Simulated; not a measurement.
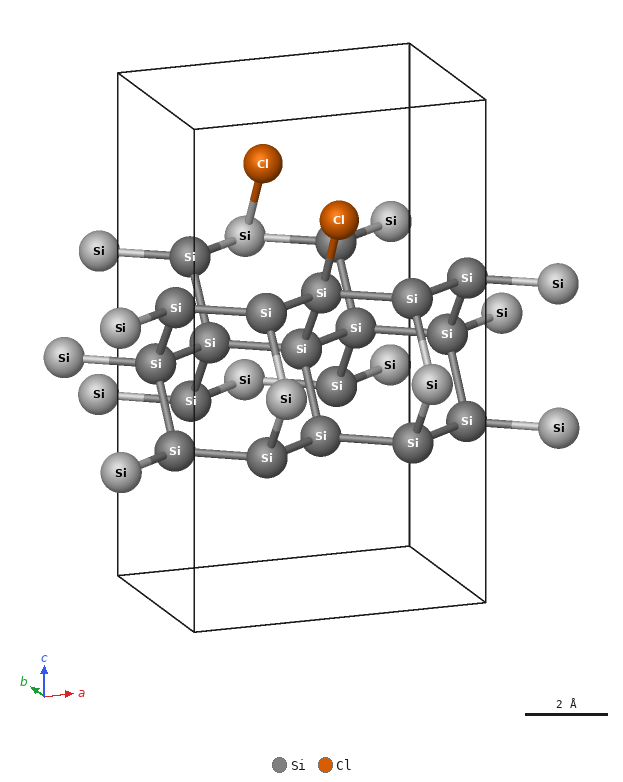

The structure (ball-and-stick view of the cell of the calculation, with the vacuum cut short, seen slightly off an axis; neighbours outside the cell are drawn fainter). An atom can appear more than once, as a periodic image. Near neighbours in the periodic cell (some may lie outside the picture): Si has 3 Si at 2.29 to 2.35 Å; Si has 4 Si at 2.31 to 2.32 Å; Si has 1 Cl at 2.54 Å and 3 Si at 2.29 to 2.31 Å; Cl has 1 Si at 2.54 Å.

# Single-point calculation, with input and output: Si$_{12}$Cl (part 1 of 3)

System: Si$_{12}$Cl (slab, 13 atoms in the cell).
Method: DFT PBE+D3(BJ), scalar-relativistic, plane waves, PAW, PAW set soft_1, spin-polarised.

The structure derives from an entry of the Crystallography Open Database. Figures and captions count atoms from 1; the log counts them from 0 in places.

**What the program printed**
```
Engine: dft, aarch64-unknown-linux-gnu
Pseudopotentials: kind: paw
Pseudopotential: Si, paw, valence charge 4, recommended cutoff 420 eV (normal), [file]
Pseudopotential: Cl, paw, valence charge 7, recommended cutoff 420 eV (normal), [file]
Functional definition: PBE
  parameter kappa = 0.804
  parameter beta = 0.06672455060314922
  exchange = pbe_x(kappa = kappa, mu = beta*pi^2/3)
  correlation = pbe_c(beta = beta)
Crystal: 13 atoms, lattice volume = 859.833 Å³
Basis set: ecut = 420 eV, 16763 PW (Γ), exchange–correlation on 108×80×288 points (8 copies of the dense FFT grid, shifted against one another)
Bands: 41, of which v1, the nominal top of the filled ones, is band 28 counted from 1 (27 counted from 0)
Symmetry: 2 space group operations
k-points: 9 of 20 (time reversal used)
Non-local potential: Si, projectors of the file, l = 0: 2, l = 1: 2, l = 2: 1
Non-local potential: Cl, projectors of the file, l = 0: 2, l = 1: 2, l = 2: 1
PAW form: soft (Blöchl's): semilocal exchange-correlation on the pseudo side does not see the compensation charge
PAW one-centre angular grid: Si, 110 points (default); XC on 64 Gauss nodes
PAW one-centre angular grid: Cl, 110 points (default); XC on 64 Gauss nodes
Initial density: superposition of atomic densities (neutral atoms: chi_scale 0, normalization atom)
Starting moments: Σ|m| = 1 μB on 1 of 13 sites
Initial wavefunctions: pseudopotential atomic-orbital guess
Functional: x = pbe(κ = 0.804, μ = 0.2195149727645171), c = pbe(β = 0.06672455060314922)
```

Cost: the PBE+D3(BJ) single point behind this (13 atoms in its input) took 5.2 min (wall time) on 2 threads of Arm Neoverse N1, with a peak memory of 1.2 GiB. Command: `dft run input.yaml --threads 2 --pin off --max-ram 6144MiB --backend cpu --events-out ev --progress --plain --runs-dir out`. The host was shared with other jobs. The program was a development build.
